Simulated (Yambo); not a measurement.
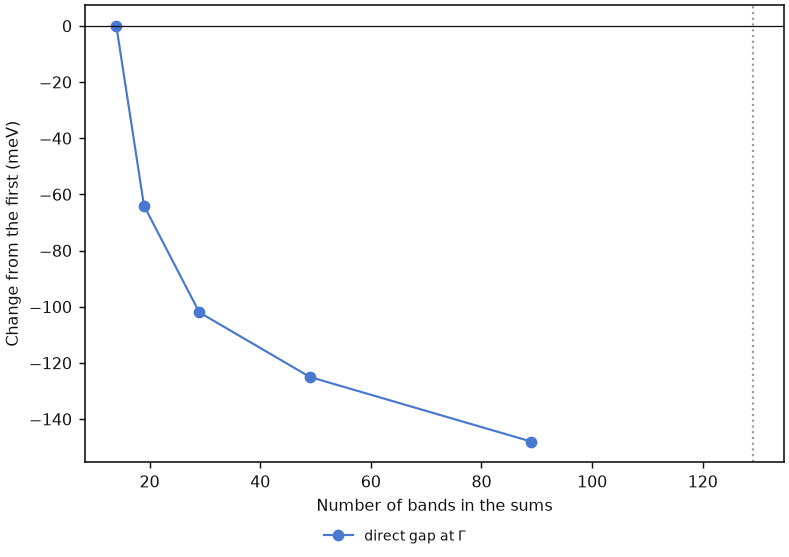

G0W0 gaps of zincblende InP, space group F-43m, 2 atoms in the primitive cell (cubic a = 5.861 Å) as the number of bands in the sums is raised, all else fixed. Method: LDA, PseudoDojo 0.4.1 SR LDA standard, no spin polarisation, no spin-orbit coupling, 4×4×4 k mesh, 952 eV cutoff, fixed occupations (Yambo 5.3.0).

```
number of bands in the sums  direct gap at Γ (eV)
                         14                 1.136
                         19                 1.072
                         29                 1.034
                         49                 1.011
                         89                 0.988
```

**Estimate the values at 129 (dotted line), and the limit.**

Lines in 1/N (N being the number of bands in the sums) through the last three points give 0.983 eV for the direct gap at Γ. The run gives 0.981 eV. The same form through the last three runs, this one included, points to 0.96 eV in the limit of this setting; the other settings still hold errors of their own.

The k mesh is coarse (spacing up to 0.46 Å⁻¹), so the values aren't converged. The potentials hold a filled d shell without the s and p states of that shell, which can shift GW and Hartree-Fock gaps by tenths of an eV. Spin-orbit coupling is left out, which matters for In. A terminator stands in for the bands beyond the sum, which speeds this convergence. The settings that aren't varied aren't converged either.

Time and hardware: 6 timed runs behind this (inputs of 2 atoms) took 13 s to 2.1 min of wall time each (median 34 s), on one thread of Arm Neoverse V1. The hosts were shared, so the times are rough. The ground-state runs before Yambo's aren't counted.
